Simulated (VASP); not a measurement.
# Cu2RhO2: single-point calculation

- system: Cu2RhO2 (slab, 5 atoms in the cell)
- method: Kohn-Sham DFT of a periodic cell, LDA, VASP PAW LDA potentials, recommended, no spin polarisation (VASP 6.6.1)

The structure derives from an entry of the Crystallography Open Database. It belongs to a series of runs on one base structure; here: scf = ALGO=Normal IMIX=4 AMIX=0.2 BMIX=3.0 MAXMIX=-45 NELMDL=-5 EDIFF=1e-06 NELM=80 empty=6; the (0 0 1) slab of CuRhO2, cut from the database cell, not relaxed.

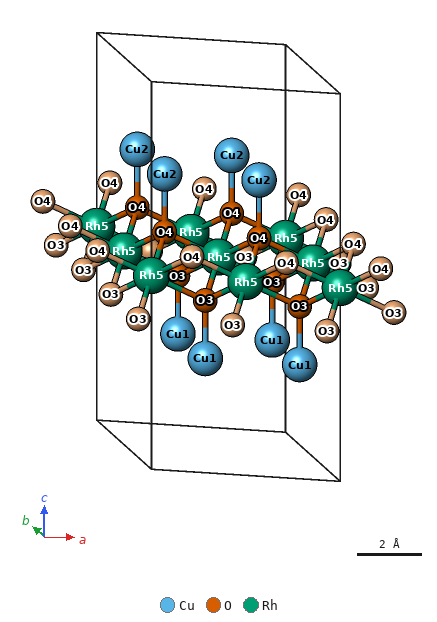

Figure 1. The structure as given in the input (ball-and-stick view of the 2 × 2 repeat of the cell, with the vacuum cut short, seen slightly off an axis; neighbours outside the cell are drawn fainter; atoms are numbered from 1 in the order of the input). Near neighbours in the crystal (not all of them lie inside the picture): Cu has 1 O at 1.91 Å; O has 1 Cu at 1.91 Å and 3 Rh at 2.02 Å; Rh has 6 O at 2.02 Å.

INCAR:
```
SYSTEM = Cu2RhO2
ALGO = Normal
AMIX = 0.2
BMIX = 3.0
DIPOL = 0.5 0.5 0.500
EDIFF = 1E-6
ENCUT = 520
GGA = CA
IDIPOL = 3
IMIX = 4
ISIF = 2
ISMEAR = 0
LASPH = .True.
LCHARG = .False.
LDIPOL = .True.
LREAL = .False.
LWAVE = .False.
MAXMIX = -45
NBANDS = 30
NELM = 80
NELMDL = -5
PREC = Accurate
SIGMA = 0.05
```

KPOINTS:
```
k-points
0
Gamma
  6 6 1
  0 0 0
```

POSCAR:
```
Cu2RhO2
1.0
    3.0750008155      0.0000000000      0.0000000000
   -1.5375004078      2.6630288230      0.0000000000
    0.0000000000      0.0000000000     20.7216700000
Cu O Rh
2 2 1
Direct
    0.6666666667      0.3333333333      0.3619399402
    0.3333333333      0.6666666667      0.6380600598
    0.6666666667      0.3333333333      0.4538879400
    0.3333333333      0.6666666667      0.5461120600
    0.0000000000      0.0000000000      0.5000000000
```

Run on 1 thread of AMD EPYC (Zen 3), 192 GiB of memory available, shared host.

Launch command:
```bash
cat potpaw_LDA.64/Cu/POTCAR potpaw_LDA.64/O/POTCAR potpaw_LDA.64/Rh_pv/POTCAR > POTCAR
mpirun -np 1 vasp_std > vasp.out
```

OSZICAR:
```
N       E                     dE             d eps       ncg     rms          rms(c)
DAV:   1     0.546517803132E+03    0.54652E+03   -0.23407E+04   468   0.168E+03
DAV:   2     0.479402394189E+02   -0.49858E+03   -0.46079E+03   480   0.435E+02
DAV:   3    -0.283578161885E+02   -0.76298E+02   -0.71885E+02   628   0.190E+02
DAV:   4    -0.333634188405E+02   -0.50056E+01   -0.48669E+01   596   0.505E+01
DAV:   5    -0.334786037701E+02   -0.11518E+00   -0.11366E+00   520   0.750E+00    0.284E+01
DAV:   6    -0.302996412732E+02    0.31790E+01   -0.59508E+00   650   0.478E+01    0.182E+01
DAV:   7    -0.295950803719E+02    0.70456E+00   -0.64051E+00   656   0.290E+01    0.142E+01
DAV:   8    -0.291735425866E+02    0.42154E+00   -0.19161E+00   706   0.209E+01    0.692E+00
DAV:   9    -0.290179656578E+02    0.15558E+00   -0.43670E-01   588   0.675E+00    0.272E+00
DAV:  10    -0.289926236885E+02    0.25342E-01   -0.14360E-01   668   0.297E+00    0.714E-01
DAV:  11    -0.289903257441E+02    0.22979E-02   -0.83931E-03   632   0.226E+00    0.393E-01
DAV:  12    -0.289914721205E+02   -0.11464E-02   -0.74508E-03   654   0.217E+00    0.305E-01
DAV:  13    -0.289902655112E+02    0.12066E-02   -0.36371E-03   608   0.139E+00    0.113E-01
DAV:  14    -0.289903302426E+02   -0.64731E-04   -0.95371E-04   656   0.391E-01    0.144E-01
DAV:  15    -0.289903865972E+02   -0.56355E-04   -0.16214E-04   566   0.167E-01    0.198E-02
DAV:  16    -0.289904026282E+02   -0.16031E-04   -0.21149E-05   654   0.891E-02    0.283E-02
DAV:  17    -0.289904128534E+02   -0.10225E-04   -0.45439E-06   432   0.185E-02    0.204E-02
DAV:  18    -0.289904159511E+02   -0.30976E-05   -0.14049E-05   500   0.486E-02    0.506E-03
DAV:  19    -0.289904169723E+02   -0.10213E-05   -0.87805E-07   288   0.871E-03    0.533E-03
DAV:  20    -0.289904176991E+02   -0.72683E-06   -0.53480E-07   252   0.112E-02
   1 F= -.28990418E+02 E0= -.28986700E+02  d E =-.743639E-02
```

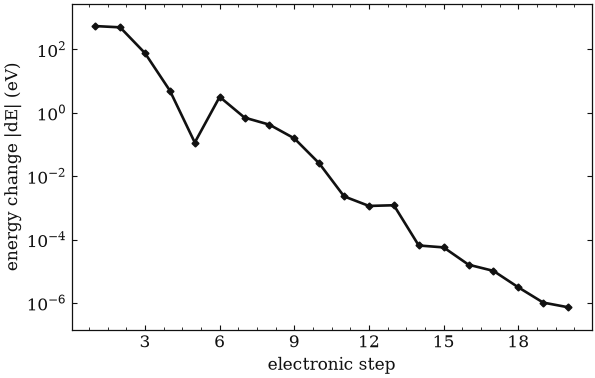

Figure 2. Convergence of the self-consistent field: energy change |dE| against the electronic step. It takes 20 electronic steps. The density is held fixed in the first few steps, and dE rises again when its update begins.

Parts of OUTCAR:
```
SYSTEM = Cu2RhO2
   AMIX = 0.2
   EDIFF = 1E-6
   ENCUT = 520
   GGA = CA
   IMIX = 4
   ISIF = 2
   ISMEAR = 0
   LASPH = .True.
   LREAL = .False.
   NELM = 80
   NELMDL = -5
   PREC = Accurate

 Found      7 irreducible k-points:

 Following reciprocal coordinates:
            Coordinates               Weight
  0.000000  0.000000  0.000000      1.000000
  0.166667  0.000000  0.000000      6.000000
  0.333333  0.000000  0.000000      6.000000
  0.500000  0.000000  0.000000      3.000000
  0.166667  0.166667  0.000000      6.000000
  0.333333  0.166667  0.000000     12.000000
   k-points           NKPTS =      7   k-points in BZ     NKDIM =      7   number of bands    NBANDS=     30
   number of dos      NEDOS =    301   number of ions     NIONS =      5
   total plane-waves  NPLWV =  92160
   dimension x,y,z NGX =    24 NGY =   24 NGZ =  160
   dimension x,y,z NGXF=    48 NGYF=   48 NGZF=  320
   ions per type =               2   2   1
   NGX,Y,Z   is equivalent  to a cutoff of  12.98, 12.98, 12.84 a.u.
   NGXF,Y,Z  is equivalent  to a cutoff of  25.95, 25.95, 25.67 a.u.
 SYSTEM =  Cu2RhO2
   PREC   = accura    normal or accurate (medium, high low for compatibility)
   ISTART =      0    job   : 0-new  1-cont  2-samecut
   ICHARG =      2    charge: 1-file 2-atom 10-const
   ISPIN  =      1    spin polarized calculation?
   LNONCOLLINEAR =      F non collinear calculations
   LSORBIT =      F    spin-orbit coupling
   LASPH  =      T    aspherical Exc in radial PAW
   ENCUT  =  520.0 eV  38.22 Ry    6.18 a.u.   5.72  5.72 38.53*2*pi/ulx,y,z
   NELM   =     80;   NELMIN=  2; NELMDL= -5     # of ELM steps
   EDIFF  = 0.1E-05   stopping-criterion for ELM
   LREAL  =      F    real-space projection
   EDIFFG = 0.1E-04   stopping-criterion for IOM
   NSW    =      0    number of steps for IOM
   IBRION =     -1    ionic relax: 0-MD 1-quasi-New 2-CG
   NFREE  =      0    steps in history (QN), initial steepest desc. (CG)
   ISIF   =      2    stress and relaxation
   ISYM   =      2    0-nonsym 1-usesym 2-fastsym
   POTIM  = 0.5000    time-step for ionic-motion
   TEBEG  =    0.0;   TEEND  =   0.0 temperature during run
   PSTRESS=    0.0 pullay stress
   NELECT =      49.0000    total number of electrons
   NUPDOWN=      -1.0000    fix difference up-down
   EMIN   =  10.00;   EMAX   =-10.00  energy-range for DOS
   EFERMI =   0.00;   METHOD = LEGACY
   ISMEAR =     0;   SIGMA  =   0.05  broadening in eV -4-tet -1-fermi 0-gaus
   EFERMI_NEDOS =   21; number of points for ismear=-14 and -15
   IALGO  =     38    algorithm
   IMIX   =      4    mixing-type and parameters
     AMIX     =   0.20;   BMIX     =  3.00
     AMIX_MAG =   0.80;   BMIX_MAG =  3.00
  volume/ion in A,a.u.               =      33.94       229.02
  Fermi-wavevector in a.u.,A,eV,Ry     =   1.082077  2.044829 15.930940  1.170891
  Thomas-Fermi vector in A             =   2.218110
   LORBIT       =      0    0 simple, 1 ext, 2 COOP (PROOUT), +10 PAW based schemes
   GGA     = CA    functional components
   LHFCALC =     F    Hartree Fock is set to
   AEXX    =    0.0000 exact exchange contribution
   IVDW    =     0    specifies the selected vdW correction
   LEPSILON=     F    determine dielectric tensor
   LRPA    =     F    only Hartree local field effects (RPA)
 non-spin polarized calculation
 Gauss-broadening in eV      SIGMA  =   0.05
  energy-cutoff  :      520.00
  volume of cell :      169.69
 maximum number of plane-waves:      4584
 NGX is ok and might be reduce to    24
   NGX = 11   NGY = 11   NGZ = 77

 dipolmoment           0.000000      0.000000     -0.000000 electrons x Angstroem

 number of electron      49.0000007 magnetization

 dipolmoment           0.000000      0.000000      0.000000 electrons x Angstroem

 Free energy of the ion-electron system (eV)
  ---------------------------------------------------
  ext. energy  EPLUGINS =         0.00000000
  ---------------------------------------------------
  free energy    TOTEN  =       -28.99041770 eV

  energy without entropy =      -28.98298131  energy(sigma->0) =      -28.98669951

 E-fermi :  -1.0502     XC(G=0):  -5.3222     alpha+bet : -4.2703

 val. band max:       -1.0654048038   @ k =   0.1667   0.1667   0.0000
 cond. band min:      -1.0138810416   @ k =   0.1667   0.1667   0.0000
 fundamental gap:      0.0515237622
 Fermi energy:        -1.0501619305

 k-point     1 :       0.0000    0.0000    0.0000
  band No.  band energies     occupation
      1     -47.9866      2.00000
      2     -47.9866      2.00000
      3     -47.9035      2.00000
      4     -21.5227      2.00000
      5     -19.9309      2.00000
      6      -9.3202      2.00000
      7      -8.7033      2.00000
      8      -8.7033      2.00000
      9      -6.6610      2.00000
     10      -4.8373      2.00000
     11      -4.8373      2.00000
     12      -4.6763      2.00000
     13      -4.5051      2.00000
     14      -3.3560      2.00000
     15      -3.3560      2.00000
     16      -2.9583      2.00000
     17      -2.9583      2.00000
     18      -2.9345      2.00000
     19      -2.9345      2.00000
     20      -2.6875      2.00000
     21      -2.6875      2.00000
     22      -2.6867      2.00000
     23      -2.4520      2.00000
     24      -2.4520      2.00000
     25      -1.7526      2.00000
     26      -0.9955      0.12198
     27       1.5828      0.00000
     28       1.5828      0.00000
     29       2.3114      0.00000
     30       3.0899      0.00000

 k-point     2 :       0.1667    0.0000    0.0000
  band No.  band energies     occupation
      1     -48.0338      2.00000
      2     -47.9972      2.00000
      3     -47.8958      2.00000
      4     -21.2484      2.00000
      5     -20.0565      2.00000
      6      -9.0009      2.00000
      7      -8.8342      2.00000
      8      -8.4341      2.00000
      9      -6.2588      2.00000
     10      -5.8778      2.00000
     11      -5.4567      2.00000
     12      -4.1821      2.00000
     13      -4.1633      2.00000
     14      -3.1856      2.00000
     15      -3.0254      2.00000
     16      -3.0015      2.00000
     17      -2.9382      2.00000
     18      -2.8420      2.00000
     19      -2.8334      2.00000
     20      -2.8125      2.00000
     21      -2.6930      2.00000
     22      -2.5461      2.00000
     23      -2.3824      2.00000
     24      -2.2570      2.00000
     25      -1.4568      2.00000
     26      -0.9562      0.00790
     27       0.8902      0.00000
     28       1.3866      0.00000
     29       3.0605      0.00000
     30       3.6496      0.00000

 k-point     3 :       0.3333    0.0000    0.0000
  band No.  band energies     occupation
      1     -48.1270      2.00000
      2     -48.0184      2.00000
      3     -47.8801      2.00000
      4     -20.7213      2.00000
      5     -20.2405      2.00000
      6      -9.0158      2.00000
      7      -8.1155      2.00000
      8      -7.9697      2.00000
      9      -7.4643      2.00000
     10      -5.9187      2.00000
     11      -5.6747      2.00000
     12      -3.7003      2.00000
     13      -3.5237      2.00000
     14      -3.2650      2.00000
     15      -2.9537      2.00000
     16      -2.8720      2.00000
     17      -2.7925      2.00000
     18      -2.7068      2.00000
     19      -2.5673      2.00000
     20      -2.5627      2.00000
     21      -2.5045      2.00000
     22      -2.3549      2.00000
     23      -2.0845      2.00000
     24      -1.9449      2.00000
     25      -1.2642      2.00000
     26      -0.7048      0.00000
     27       0.7819      0.00000
     28       1.2727      0.00000
     29       4.6012      0.00000
     30       4.7310      0.00000

 k-point     4 :       0.5000    0.0000    0.0000
  band No.  band energies     occupation
      1     -48.1731      2.00000
      2     -48.0289      2.00000
      3     -47.8723      2.00000
      4     -20.6153      2.00000
      5     -20.1463      2.00000
      6      -9.3356      2.00000
      7      -7.8466      2.00000
      8      -7.5725      2.00000
      9      -7.3888      2.00000
     10      -6.1177      2.00000
     11      -5.8447      2.00000
     12      -3.7489      2.00000
     13      -3.5329      2.00000
     14      -3.3674      2.00000
     15      -2.8969      2.00000
     16      -2.8077      2.00000
     17      -2.7666      2.00000
     18      -2.6038      2.00000
     19      -2.4237      2.00000
     20      -2.4236      2.00000
     21      -2.3985      2.00000
     22      -2.3818      2.00000
     23      -2.0743      2.00000
     24      -1.7948      2.00000
     25       0.4247      0.00000
     26       1.0386      0.00000
     27       1.1544      0.00000
     28       1.3776      0.00000
     29       2.0106      0.00000
     30       2.2148      0.00000

 k-point     5 :       0.1667    0.1667    0.0000
  band No.  band energies     occupation
      1     -48.0948      2.00000
      2     -48.0223      2.00000
      3     -47.8840      2.00000
      4     -20.8246      2.00000
      5     -20.2310      2.00000
      6      -8.8017      2.00000
      7      -8.4259      2.00000
      8      -8.1872      2.00000
      9      -6.9241      2.00000
     10      -6.4040      2.00000
     11      -5.5242      2.00000
     12      -3.5722      2.00000
     13      -3.4552      2.00000
     14      -3.1544      2.00000
     15      -3.1200      2.00000
     16      -3.0265      2.00000
     17      -2.9965      2.00000
     18      -2.8119      2.00000
     19      -2.7684      2.00000
     20      -2.6378      2.00000
     21      -2.4956      2.00000
     22      -2.2478      2.00000
     23      -2.1823      2.00000
     24      -2.0484      2.00000
     25      -1.0654      1.33363
     26      -1.0139      0.30481
     27       0.7418      0.00000
     28       1.0113      0.00000
     29       4.3046      0.00000
     30       4.5344      0.00000

 k-point     6 :       0.3333    0.1667    0.0000
  band No.  band energies     occupation
      1     -48.1489      2.00000
      2     -48.0535      2.00000
      3     -47.8723      2.00000
      4     -20.5034      2.00000
      5     -20.2661      2.00000
      6      -8.8605      2.00000
      7      -8.1976      2.00000
      8      -7.5885      2.00000
      9      -7.2780      2.00000
     10      -6.6236      2.00000
     11      -5.8313      2.00000
     12      -3.4919      2.00000
     13      -3.3183      2.00000
     14      -3.1985      2.00000
     15      -2.9704      2.00000
     16      -2.9053      2.00000
     17      -2.7960      2.00000
     18      -2.7497      2.00000
     19      -2.6572      2.00000
     20      -2.5707      2.00000
     21      -2.4181      2.00000
     22      -2.4051      2.00000
     23      -1.8942      2.00000
     24      -1.6374      2.00000
     25      -0.0336      0.00000
     26       0.3726      0.00000
     27       1.0253      0.00000
     28       1.2508      0.00000
     29       3.7547      0.00000
     30       3.8503      0.00000

 [... further k-points ...]

------------------------ aborting loop because EDIFF is reached ----------------------------------------

 vacuum level on the upper side and lower side of the slab       (xc-potential included)        -0.126        -0.126

  FORCE on cell =-STRESS in cart. coord.  units (eV):
  Direction    XX          YY          ZZ          XY          YZ          ZX
  --------------------------------------------------------------------------------------
  -------------------------------------------------------------------------------------
  Total       -4.7963201     -4.7963201     -1.1393769      0.0000000      0.0000000     -0.0000000
  in kB      -45.2869307    -45.2869307    -10.7580150      0.0000000      0.0000000     -0.0000000
  external PRESSURE =     -33.7772921 kB  Pullay stress =       0.0000000 kB

 VOLUME and BASIS-vectors are now :
 -----------------------------------------------------------------------------
  energy-cutoff  :      520.00
  volume of cell :      169.69
      direct lattice vectors                 reciprocal lattice vectors
     3.075000816  0.000000000  0.000000000     0.325203166  0.187756135  0.000000000
    -1.537500408  2.663028823  0.000000000     0.000000000  0.375512271  0.000000000
     0.000000000  0.000000000 20.721670000     0.000000000  0.000000000  0.048258659

 POSITION                                       TOTAL-FORCE (eV/Angst)
 -----------------------------------------------------------------------------------
      1.53750      0.88768      7.50000        -0.000000     -0.000000      0.351943
     -0.00000      1.77535     13.22167         0.000000      0.000000     -0.351943
      1.53750      0.88768      9.40532        -0.000000      0.000000     -0.495593
     -0.00000      1.77535     11.31635         0.000000     -0.000000      0.495593
      0.00000      0.00000     10.36083        -0.000000      0.000000      0.000000
 -----------------------------------------------------------------------------------
    total drift:                                0.000000     -0.000000      0.000000

  FREE ENERGIE OF THE ION-ELECTRON SYSTEM (eV)
  ---------------------------------------------------
  free  energy   TOTEN  =       -28.9904176991 eV

  energy  without entropy=      -28.9829813121  energy(sigma->0) =      -28.98669951

 vacuum level on the upper side and lower side of the slab         3.930         3.930
```

CONTCAR:
```
Cu2RhO2
   1.00000000000000
     3.0750008155000002    0.0000000000000000    0.0000000000000000
    -1.5375004078000001    2.6630288229999999    0.0000000000000000
     0.0000000000000000    0.0000000000000000   20.7216699999999996
  Cu              O               Rh
     2     2     1
Direct
     0.6666666667000030    0.3333333332999970    0.3619399402000028
     0.3333333332999970    0.6666666667000030    0.6380600597999972
     0.6666666667000030    0.3333333332999970    0.4538879400000013
     0.3333333332999970    0.6666666667000030    0.5461120599999987
     0.0000000000000000    0.0000000000000000    0.5000000000000000

  0.00000000E+00  0.00000000E+00  0.00000000E+00
  0.00000000E+00  0.00000000E+00  0.00000000E+00
  0.00000000E+00  0.00000000E+00  0.00000000E+00
  0.00000000E+00  0.00000000E+00  0.00000000E+00
  0.00000000E+00  0.00000000E+00  0.00000000E+00
```

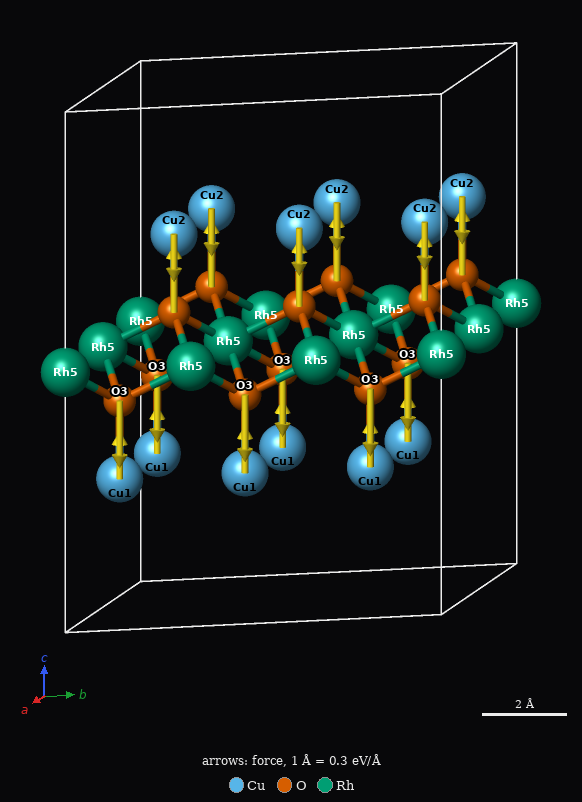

Figure 3. Forces on the atoms as yellow arrows (ball-and-stick view of the 2 × 3 repeat of the cell, with the vacuum cut short, seen slightly off an axis; atoms are numbered from 1 in the order of the input). The largest act on O3, O4 (0.50 eV/Å); Cu1, Cu2 (0.35 eV/Å). The geometry is not a stationary point of this energy.

Results in brief:

| quantity | value |
| --- | --- |
| outcome | converged |
| electrons treated | 49 |
| free energy | −28.9904 eV |
| Fermi energy | −1.050 eV |
| gap on the k-point mesh | none (metallic) |
| largest force (length of the vector) | 0.496 eV/Å |
| wall time | 75 s |
| peak memory | 0.2 GiB |

The run has no spin polarisation, so a magnetic state may lie lower.
